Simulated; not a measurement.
## Geometry relaxation, with input and output: CuMo12S26 (part 1 of 3)

System: CuMo12S26 (defect cell, 39 atoms in the cell).
Method: DFT PBE, scalar-relativistic, plane waves, PAW, spin-polarised.

The structure derives from a Materials Project entry. It belongs to a series of runs on one base structure; here: Cu on a Mo site (a), charge +0, atoms relaxed at the host's cell, started again with a moment of 1 μB. Figures and captions count atoms from 1; the log counts them from 0 in places.

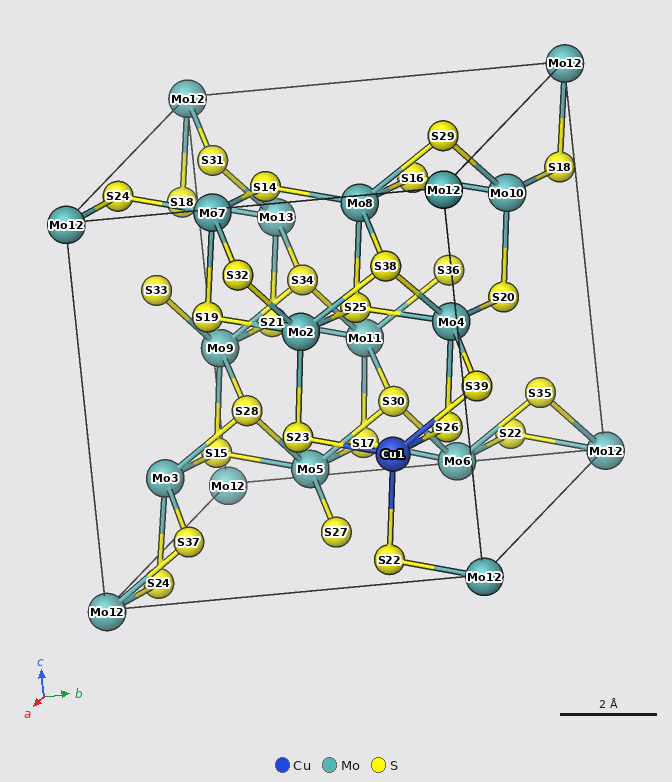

Figure 1. The input geometry (ball-and-stick view of the cell of the calculation, seen slightly off an axis; atoms are numbered from 1 in the order of the input). An atom can appear more than once, as a periodic image.

The input
```yaml
crystal:
  lattice:
    - [-1.5925883304, -6.4363691089, -7.4383322291]
    - [-4.7777649912, 4.5974065063, -7.4383322291]
    - [6.3703533216, 1.8389626025, -7.4383322291]
  atoms:
    - { symbol: Cu, position: [0.9232966709, 0.769450517, 0.3079120555], spin: 1.0 }
    - { symbol: Mo, position: [0.8464483132, 0.5339609514, 0.6202620892] }
    - { symbol: Mo, position: [0.6878071052, 0.0818005507, 0.2310636978] }
    - { symbol: Mo, position: [0.6109232838, 0.8482230014, 0.5415223841] }
    - { symbol: Mo, position: [0.4614031513, 0.385314305, 0.1539499312] }
    - { symbol: Mo, position: [0.2356467046, 0.6926021593, 0.0724224898] }
    - { symbol: Mo, position: [0.7693345466, 0.3075569974, 0.9237758435] }
    - { symbol: Mo, position: [0.5391604589, 0.6154883927, 0.8460185359] }
    - { symbol: Mo, position: [0.3841292087, 0.1544296037, 0.4621050336] }
    - { symbol: Mo, position: [0.3082757575, 0.9236434951, 0.7687445933] }
    - { symbol: Mo, position: [0.1569069995, 0.45707713, 0.3866845399] }
    - { symbol: Mo, position: [0.0020691553, 0.0030608456, -0.0044613315] }
    - { symbol: Mo, position: [0.077489649, 0.2302830548, 0.6928911421] }
    - { symbol: S, position: [0.5198545267, 0.3660083729, 0.9044699113] }
    - { symbol: S, position: [0.4402305035, 0.1365553829, 0.2122147744] }
    - { symbol: S, position: [0.2904015367, 0.6737532359, 0.8248458881] }
    - { symbol: S, position: [0.2118376884, 0.4441201855, 0.1353632274] }
    - { symbol: S, position: [0.0592752685, 0.980883559, 0.7488757841] }
    - { symbol: S, position: [0.8275993898, 0.2863843497, 0.6750169213] }
    - { symbol: S, position: [0.3642603995, 0.9054291147, 0.5193450975] }
    - { symbol: S, position: [0.1347297129, 0.2104142457, 0.4438906531] }
    - { symbol: S, position: [0.9843408684, 0.7524311122, 0.0568909327] }
    - { symbol: S, position: [0.906277266, 0.5184293942, 0.368956253] }
    - { symbol: S, position: [0.7507478427, 0.0579915346, 0.9825817239] }
    - { symbol: S, position: [0.5979663393, 0.5969016889, 0.5964530731] }
    - { symbol: S, position: [0.6722755481, 0.8304947145, 0.2908926506] }
    - { symbol: S, position: [0.660078038, 0.5062318841, 0.0446934226] }
    - { symbol: S, position: [0.581350699, 0.2776742518, 0.3533053232] }
    - { symbol: S, position: [0.4315204056, 0.8148437848, 0.9659660837] }
    - { symbol: S, position: [0.3514162601, 0.5836860492, 0.2749157771] }
    - { symbol: S, position: [0.2003548535, 0.1219699929, 0.8899643677] }
    - { symbol: S, position: [0.9686899386, 0.4275045452, 0.8161357903] }
    - { symbol: S, position: [0.5053489831, 0.0465086996, 0.6604315313] }
    - { symbol: S, position: [0.2758161467, 0.3515028292, 0.5849702381] }
    - { symbol: S, position: [0.1223325917, 0.8904297277, 0.1948980964] }
    - { symbol: S, position: [0.0442758816, 0.6564365579, 0.5069479763] }
    - { symbol: S, position: [0.8903003925, 0.1975701062, 0.1221475877] }
    - { symbol: S, position: [0.7375322031, 0.7364542387, 0.7360316447] }
    - { symbol: S, position: [0.8102827117, 0.9684864378, 0.4288912662] }
  host:
    lattice:
      - [1.5925883304, 0.9194813013, 7.4383322291]
      - [-1.5925883304, 0.9194813013, 7.4383322291]
      - [0.0, -1.8389626025, 7.4383322291]
    atoms:
      - { symbol: Mo, position: [0.9997777681, 0.9997777681, 0.9997777681] }
      - { symbol: S, position: [0.4031330807, 0.4031330807, 0.4031330807] }
      - { symbol: S, position: [0.2630901512, 0.2630901512, 0.2630901512] }
basis:
  ecutwfc: 420
  xc_grid: 2
kpoints:
  mp_grid: { grid: [2, 2, 2], shift: [0.5, 0.5, 0.5] }
hamiltonian:
  xc: pbe
scf:
  occupations: { method: gaussian, width: 0.01 }
output:
  forces: true
  stress: false
  eigenvalues: true
  populations: true
  charged_corrections: { defect_position: [0.92329915, 0.769453, 0.30791454] }
  write_density: true
  write_potential: true
  elf: true
  volumetric_format: npy
magnetization:
  spin_polarized: true
relax:
  adjacent_minimum: "off"
  f_tol: 0.025
  max_steps: 45
```

Machine: 4 threads of AMD EPYC (Zen 3), 189 GiB of memory available, shared host.

Run as:
```bash
dft run input.yaml --threads 4 --pin off --max-ram 10240MiB --backend cpu --events-out ev --progress --plain --runs-dir out
```

Log
```
Engine: dft, x86_64-unknown-linux-gnu
Pseudopotentials: kind: paw
Pseudopotential: Cu, paw, valence charge 19, recommended cutoff 420 eV (normal), Cu.paw
Pseudopotential: Mo, paw, valence charge 14, recommended cutoff 420 eV (normal), Mo.paw
Pseudopotential: S, paw, valence charge 6, recommended cutoff 420 eV (normal), S.paw
Functional definition: PBE
  parameter kappa = 0.804
  parameter beta = 0.06672455060314922
  exchange = pbe_x(kappa = kappa, mu = beta*pi^2/3)
  correlation = pbe_c(beta = beta)
Crystal: 39 atoms, lattice volume = 849.604 Å³
Basis set: ecut = 420 eV, 16615 PW (Γ), exchange–correlation on 144×144×144 points (8 copies of the dense FFT grid, shifted against one another)
Bands: 211, of which v1, the nominal top of the filled ones, is band 172 counted from 1 (171 counted from 0)
Symmetry: 3 space group operations
Space group: R3 (ITA 146), of the structure as read, at distance tolerance 9.5e-5 Å
Magnetic group: BNS 146.10 (UNI 1240), of the structure as read, at distance tolerance 9.5e-5 Å
k-points: 2 of 8 (time reversal used)
Non-local potential: Cu, projectors of the file, l = 0: 3, l = 1: 2, l = 2: 3, l = 3: 1
Non-local potential: Mo, projectors of the file, l = 0: 3, l = 1: 2, l = 2: 2, l = 3: 1
Non-local potential: S, projectors of the file, l = 0: 2, l = 1: 2, l = 2: 2
PAW form: soft (Blöchl's): semilocal exchange-correlation on the pseudo side does not see the compensation charge
PAW one-centre angular grid: Cu, 590 points (default); XC on 64 Gauss nodes
PAW one-centre angular grid: Mo, 590 points (default); XC on 64 Gauss nodes
PAW one-centre angular grid: S, 110 points (default); XC on 64 Gauss nodes
Initial density: superposition of atomic densities (chi_scale 0.1, normalization cell, long waves kept (reshape's long-wave potential 0.25 eV rms))
Starting moments: Σ|m| = 1 μB on 1 of 39 sites
Initial wavefunctions: pseudopotential atomic-orbital guess
Functional: x = pbe(κ = 0.804, μ = 0.2195149727645171), c = pbe(β = 0.06672455060314922)
SCF iter   1: F=—  HF=-89603.915282 eV  |F-HF|=—  |Δ(HF+E_count)|=         —  Δρ=5.10e-2 (↑4.35e-2 ↓5.10e-2)  dr2=1.28e2  dr2_m=1.96e0  M=0.000 μB ∫|m|=0.120 μB  β_m=0.30  ethr=3.10e-3  ⟨swp⟩=7.5  Hψ=3688  notcnv=0
preconditioner: auto → Resta (q_TF=auto, 2.346 Å⁻¹)  ε∞=6.3  [insulator: Δε(μ)=0.074 eV  Ē_g=8.578 eV  σ=0.010 eV  W_gap=1.00  n_scr=184 (ndim 8)  ℏωp=19.7 eV  f_vac=0.166  D(μ)=0.00/eV (n_scr^D=0)  ε∞_Penn≈6.3]
spin=Collinear: Resta preconditioning applied to the charge; magnetization (m = ρ↑ − ρ↓) channel mixes plain (no charge-response kernel on spin).
SCF iter   2: F=—  HF=-89582.739594 eV  |F-HF|=—  |Δ(HF+E_count)|=    2.12e1  Δρ=2.10e-2 (↑2.10e-2 ↓1.94e-2)  dr2=1.35e1  dr2_m=1.09e-1  M=2.115 μB ∫|m|=2.121 μB  β_m=0.30  ethr=3.10e-3  ⟨swp⟩=3.5  Hψ=1710  notcnv=0  defer=131
preconditioner: auto → none  [metal: Δε(μ)=0.006 eV  Ē_g=7.738 eV  σ=0.010 eV  W_gap=0.34  n_scr=184 (ndim 8)  ℏωp=19.7 eV  f_vac=0.170  D(μ)=130.88/eV (n_scr^D=2088)]
SCF iter   3: F=—  HF=-89580.830967 eV  |F-HF|=—  |Δ(HF+E_count)|=    1.91e0  Δρ=2.61e-2 (↑1.02e-2 ↓2.61e-2)  dr2=1.08e1  dr2_m=8.18e-1  M=0.973 μB ∫|m|=0.995 μB  β_m=0.30  ethr=3.10e-3  ⟨swp⟩=2.2  Hψ=1692  notcnv=0  defer=127
SCF iter   4: F=—  HF=-89580.622686 eV  |F-HF|=—  |Δ(HF+E_count)|=   2.08e-1  Δρ=2.94e-2 (↑2.94e-2 ↓2.38e-2)  dr2=2.56e1  dr2_m=7.33e-2  M=1.000 μB ∫|m|=1.068 μB  β_m=0.30  ethr=3.10e-3  ⟨swp⟩=3.0  Hψ=1463  notcnv=0  defer=127
SCF iter   5: F=—  HF=-89579.738745 eV  |F-HF|=—  |Δ(HF+E_count)|=   8.84e-1  Δρ=1.47e-2 (↑5.50e-3 ↓1.47e-2)  dr2=3.85e0  dr2_m=2.71e-1  M=1.000 μB ∫|m|=1.034 μB  β_m=0.30  ethr=3.10e-3  ⟨swp⟩=2.2  Hψ=1268  notcnv=0  defer=126
SCF iter   6: F=—  HF=-89579.594016 eV  |F-HF|=—  |Δ(HF+E_count)|=   1.45e-1  Δρ=5.57e-3 (↑5.57e-3 ↓5.44e-3)  dr2=1.16e0  dr2_m=1.10e-1  M=2.799 μB ∫|m|=2.808 μB  β_m=1.00  ethr=1.12e-3  ⟨swp⟩=4.8  Hψ=979  notcnv=0  defer=126
SCF iter   7: F=—  HF=-89579.688158 eV  |F-HF|=—  |Δ(HF+E_count)|=   9.41e-2  Δρ=9.71e-3 (↑3.80e-3 ↓9.71e-3)  dr2=1.01e0  dr2_m=2.80e-1  M=4.484 μB ∫|m|=4.513 μB  β_m=1.00  ethr=3.39e-4  ⟨swp⟩=3.8  Hψ=1287  notcnv=0  defer=133
SCF iter   8: F=—  HF=-89579.715946 eV  |F-HF|=—  |Δ(HF+E_count)|=   2.78e-2  Δρ=4.55e-3 (↑3.71e-3 ↓4.55e-3)  dr2=5.06e-1  dr2_m=2.07e-2  M=5.000 μB ∫|m|=5.088 μB  β_m=1.00  ethr=2.93e-4  ⟨swp⟩=3.8  Hψ=824  notcnv=0  defer=133
SCF iter   9: F=—  HF=-89579.723378 eV  |F-HF|=—  |Δ(HF+E_count)|=   7.43e-3  Δρ=2.66e-3 (↑2.06e-3 ↓2.66e-3)  dr2=8.43e-2  dr2_m=3.46e-2  M=5.000 μB ∫|m|=5.162 μB  β_m=0.30  ethr=1.47e-4  ⟨swp⟩=3.0  Hψ=1161  notcnv=0  defer=133
Mixer restart at iter 9: flushing history
spin-set hold released at iteration 9 (site moments contracting): the magnetisation degrees of freedom join the quasi-Newton model from the next iteration; the mixer history was flushed
SCF iter  10: F=—  HF=-89579.765425 eV  |F-HF|=—  |Δ(HF+E_count)|=   4.20e-2  Δρ=2.15e-3 (↑2.15e-3 ↓1.51e-3)  dr2=3.01e-1  dr2_m=4.90e-3  M=5.000 μB ∫|m|=5.186 μB  β_m=0.24  ethr=2.46e-5  ⟨swp⟩=5.2  Hψ=1593  notcnv=0  defer=137
SCF iter  11: F=—  HF=-89579.747310 eV  |F-HF|=—  |Δ(HF+E_count)|=   1.81e-2  Δρ=1.54e-3 (↑1.41e-3 ↓1.54e-3)  dr2=6.28e-2  dr2_m=1.23e-2  M=5.000 μB ∫|m|=5.188 μB  β_m=0.15  ethr=2.46e-5  ⟨swp⟩=4.2  Hψ=1175  notcnv=0  defer=137
SCF iter  12: F=—  HF=-89579.753038 eV  |F-HF|=—  |Δ(HF+E_count)|=   5.73e-3  Δρ=1.15e-3 (↑9.16e-4 ↓1.15e-3)  dr2=1.07e-2  dr2_m=6.88e-3  M=5.000 μB ∫|m|=5.200 μB  β_m=0.12  ethr=1.83e-5  ⟨swp⟩=3.5  Hψ=1021  notcnv=0  defer=137
SCF iter  13: F=—  HF=-89579.761238 eV  |F-HF|=—  |Δ(HF+E_count)|=   8.20e-3  Δρ=4.70e-4 (↑4.70e-4 ↓3.30e-4)  dr2=4.97e-4  dr2_m=1.10e-3  M=5.000 μB ∫|m|=5.219 μB  β_m=0.18  ethr=3.13e-6  ⟨swp⟩=2.0  Hψ=1514  notcnv=0  defer=137
SCF iter  14: F=—  HF=-89579.764653 eV  |F-HF|=—  |Δ(HF+E_count)|=   3.41e-3  Δρ=2.03e-4 (↑1.98e-4 ↓2.03e-4)  dr2=2.77e-4  dr2_m=2.65e-4  M=5.000 μB ∫|m|=5.240 μB  β_m=0.24  ethr=1.45e-7  ⟨swp⟩=2.2  Hψ=1406  notcnv=0  defer=137
SCF iter  15: F=—  HF=-89579.764803 eV  |F-HF|=—  |Δ(HF+E_count)|=   1.50e-4  Δρ=2.45e-4 (↑1.71e-4 ↓2.45e-4)  dr2=2.35e-4  dr2_m=2.86e-4  M=5.000 μB ∫|m|=5.246 μB  β_m=0.30  ethr=8.08e-8  ⟨swp⟩=2.0  Hψ=1432  notcnv=0  defer=137
SCF iter  16: F=—  HF=-89579.764920 eV  |F-HF|=—  |Δ(HF+E_count)|=   1.17e-4  Δρ=9.05e-5 (↑9.05e-5 ↓8.60e-5)  dr2=5.51e-5  dr2_m=5.66e-5  M=5.000 μB ∫|m|=5.257 μB  β_m=0.33  ethr=6.85e-8  ⟨swp⟩=2.0  Hψ=1391  notcnv=0  defer=137
SCF iter  17: F=—  HF=-89579.764956 eV  |F-HF|=—  |Δ(HF+E_count)|=   3.60e-5  Δρ=7.86e-5 (↑3.66e-5 ↓7.86e-5)  dr2=1.02e-4  dr2_m=2.04e-5  M=5.000 μB ∫|m|=5.261 μB  β_m=0.30  ethr=1.61e-8  ⟨swp⟩=2.2  Hψ=1268  notcnv=0  defer=137
SCF iter  18: F=—  HF=-89579.764960 eV  |F-HF|=—  |Δ(HF+E_count)|=   4.24e-6  Δρ=4.57e-5 (↑4.57e-5 ↓2.38e-5)  dr2=6.51e-5  dr2_m=5.91e-6  M=5.000 μB ∫|m|=5.263 μB  β_m=0.27  ethr=1.61e-8  ⟨swp⟩=2.2  Hψ=1083  notcnv=0  defer=137
SCF iter  19: F=—  HF=-89579.764958 eV  |F-HF|=—  |Δ(HF+E_count)|=   2.52e-6  Δρ=2.62e-5 (↑2.62e-5 ↓2.13e-5)  dr2=7.11e-6  dr2_m=3.71e-6  M=5.000 μB ∫|m|=5.264 μB  β_m=0.31  ethr=4.56e-9  ⟨swp⟩=17.0  Hψ=7854  notcnv=0
SCF iter  20: F=—  HF=-89579.764961 eV  |F-HF|=—  |Δ(HF+E_count)|=   3.50e-6  Δρ=1.87e-5 (↑1.87e-5 ↓1.65e-5)  dr2=1.43e-5  dr2_m=1.47e-6  M=5.000 μB ∫|m|=5.266 μB  β_m=0.26  ethr=2.07e-9  ⟨swp⟩=11.0  Hψ=6518  notcnv=0
SCF iter  21: F=—  HF=-89579.764961 eV  |F-HF|=—  |Δ(HF+E_count)|=   2.59e-7  Δρ=1.35e-5 (↑1.10e-5 ↓1.35e-5)  dr2=2.63e-6  dr2_m=9.77e-7  M=5.000 μB ∫|m|=5.266 μB  β_m=0.25  ethr=2.07e-9  ⟨swp⟩=11.0  Hψ=6251  notcnv=0
SCF iter  22: F=-89579.764961 eV  HF=-89579.764962 eV  |F-HF|=3.23e-7  |Δ(HF+E_count)|=   6.06e-7  Δρ=1.16e-5 (↑7.27e-6 ↓1.16e-5)  dr2=7.73e-7  dr2_m=6.26e-7  M=5.000 μB ∫|m|=5.267 μB  ethr=7.66e-10  ⟨swp⟩=9.2  Hψ=5567  notcnv=0
SCF 1 converged in 22 iterations: F = -89579.764961 eV  dr2 = 7.73e-7
  greatest PAW one-centre occupation: 1.000 electrons in one spin orbital (limit 2), on the Cu atom at site 0 (counted from 0), in its partial waves of l = 0
relax step   1: F+E_penalty+E_count = -89579.76496140 eV  Δ(F+E_penalty+E_count) = +0.000e0 eV  max|allowed force component| = 5.080e-3 eV/Å  Δτ_max = 0.0000 Å  (22 SCF iters, dr2 threshold 1.56e-5 eV, accepted)
Initial density: handed on by an earlier stage of this run
Starting moments: Σ|m| = 1 μB on 1 of 39 sites; this step starts from the density that it was given
Initial wavefunctions: those handed on with the density
iter 1 solved again at ethr=2.27e-10 eV; its pass at ethr=3.10e-3 eV (dr2=7.80e-7 eV) is discarded
SCF iter   1: F=—  HF=-89579.764962 eV  |F-HF|=—  |Δ(HF+E_count)|=         —  Δρ=1.16e-5 (↑7.26e-6 ↓1.16e-5)  dr2=7.77e-7  dr2_m=6.26e-7  M=5.000 μB ∫|m|=5.267 μB  β_m=0.30  ethr=2.27e-10  ⟨swp⟩=1.0  Hψ=1976  notcnv=0
preconditioner: auto → Resta (q_TF=auto, 2.346 Å⁻¹)  ε∞=7.8  [insulator: Δε(μ)=0.128 eV  Ē_g=7.533 eV  σ=0.010 eV  W_gap=1.00  n_scr=184 (ndim 8)  ℏωp=19.7 eV  f_vac=0.188  D(μ)=0.00/eV (n_scr^D=0)  ε∞_Penn≈7.8]
spin=Collinear: Resta preconditioning applied to the charge; magnetization (m = ρ↑ − ρ↓) channel mixes plain (no charge-response kernel on spin).
SCF iter   2: F=—  HF=-89579.764962 eV  |F-HF|=—  |Δ(HF+E_count)|=   1.28e-7  Δρ=6.92e-6 (↑6.92e-6 ↓5.78e-6)  dr2=6.48e-8  dr2_m=2.98e-7  M=5.000 μB ∫|m|=5.267 μB  β_m=0.39  ethr=2.92e-11  ⟨swp⟩=7.0  Hψ=5322  notcnv=0
SCF iter   3: F=—  HF=-89579.764962 eV  |F-HF|=—  |Δ(HF+E_count)|=   1.64e-7  Δρ=7.17e-6 (↑4.68e-6 ↓7.17e-6)  dr2=1.77e-7  dr2_m=2.43e-7  M=5.000 μB ∫|m|=5.267 μB  β_m=0.70  ethr=1.89e-11  ⟨swp⟩=8.0  Hψ=5006  notcnv=0
SCF iter   4: F=—  HF=-89579.764962 eV  |F-HF|=—  |Δ(HF+E_count)|=   4.18e-7  Δρ=1.05e-5 (↑3.93e-6 ↓1.05e-5)  dr2=1.84e-6  dr2_m=1.28e-7  M=5.000 μB ∫|m|=5.268 μB  β_m=0.47  ethr=1.89e-11  ⟨swp⟩=3.0  Hψ=1613  notcnv=0  recentre
iter 5 did not close the SCF: its close was put off for a magnetic moment that had not settled (scf_convergence_deferred on its scf_iter line)
SCF iter   5: F=-89579.764962 eV  HF=-89579.764962 eV  |F-HF|=1.17e-8  |Δ(HF+E_count)|=   1.88e-7  Δρ=1.93e-6 (↑9.06e-7 ↓1.93e-6)  dr2=2.06e-8  dr2_m=1.23e-8  M=5.000 μB ∫|m|=5.268 μB  β_m=0.74  ethr=1.89e-11  ⟨swp⟩=7.0  Hψ=5335  notcnv=0
SCF iter   6: F=-89579.764962 eV  HF=-89579.764962 eV  |F-HF|=3.70e-8  |Δ(HF+E_count)|=   1.01e-8  Δρ=1.44e-6 (↑7.49e-7 ↓1.44e-6)  dr2=3.73e-8  dr2_m=3.42e-9  M=5.000 μB ∫|m|=5.268 μB  ethr=6.00e-12  ⟨swp⟩=6.0  Hψ=4732  notcnv=0
SCF 2 converged in 6 iterations: F = -89579.764962 eV  dr2 = 3.73e-8
relax step   2: F+E_penalty+E_count = -89579.76496222 eV  Δ(F+E_penalty+E_count) = -8.178e-7 eV  max|allowed force component| = 5.149e-3 eV/Å  Δτ_max = 0.0000 Å  (6 SCF iters, accepted)
```

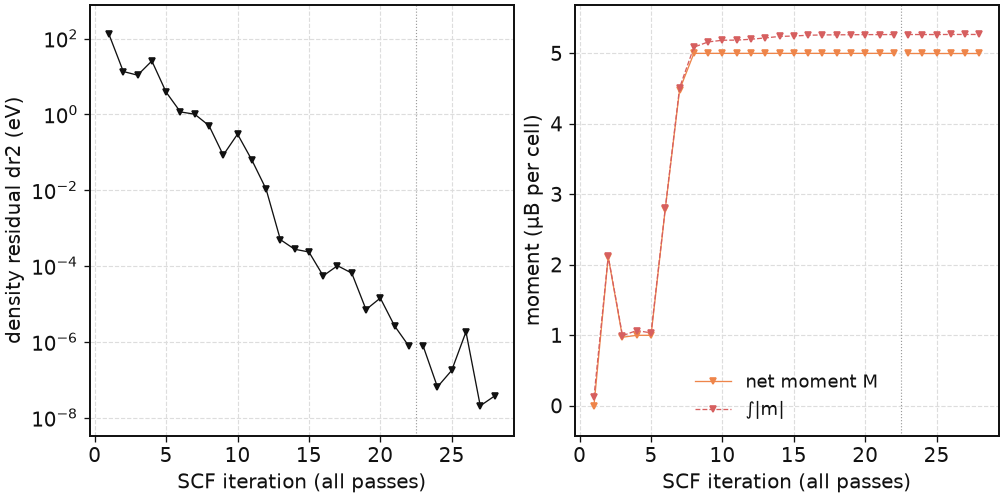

Figure 2. Convergence of the self-consistent field: density residual dr2 and magnetic moment against the SCF iteration. The dotted lines part the SCF passes of the relaxation: geometry steps, rejected trials and re-solves on a re-selected basis. The passes take 22 and 6 iterations. The net moment goes from 0.0 to 5.0 μB per cell.

```
SCF converged after 6 iterations
Magnetization: 5.0000 μB (174.0000 up, 169.0000 down)
Absolute magnetization: 5.2660 μB (∫|ρ↑−ρ↓|, with the PAW one-centre terms)
Spin contamination: 0.0215 ħ² per cell (⟨S²⟩ above its minimum at these occupations)
```

Time and hardware: the PBE relaxation behind this (39 atoms in its input) took 7.4 min (wall time) on 4 threads of AMD EPYC (Zen 3). The machine was shared, and the program was a development build.
